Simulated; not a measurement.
# How the atoms sit in CdF₂

CdF₂ (space group Fm3̄m, No. 225), with a = 5.480 Å. This is the relaxed structure, by PBE.

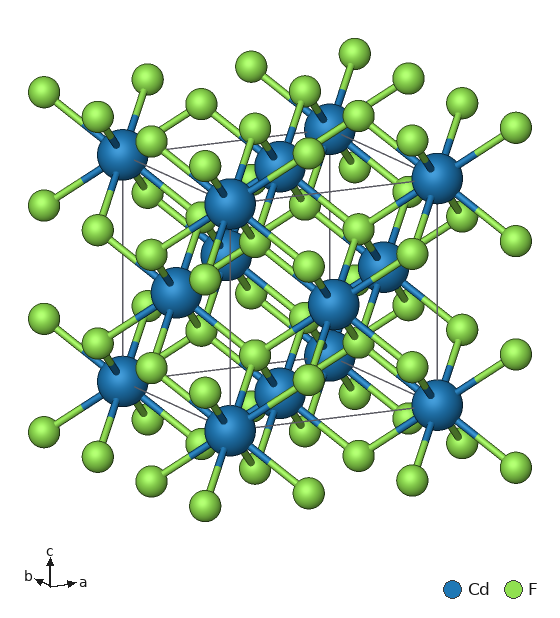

The frame is the conventional cell. Atoms beyond the cell are drawn where they complete the neighbours of those inside.

Around each Cd lie eight F, at the corners of a regular cube, 2.37 Å away. The CdF₈ cubes share edges with one another. Each F is bound to four Cd. Taken together, the bonds run through the whole crystal in three dimensions.

With 4 formula units in a cell of 164.6 Å³ the density is 6.07 g/cm³.

The run (cell relaxation, PBE, CdF2, 3 atoms, k-mesh 8×8×8, cutoff 1320 eV) took 10 s on 4 threads of Arm Neoverse V2, shared host.
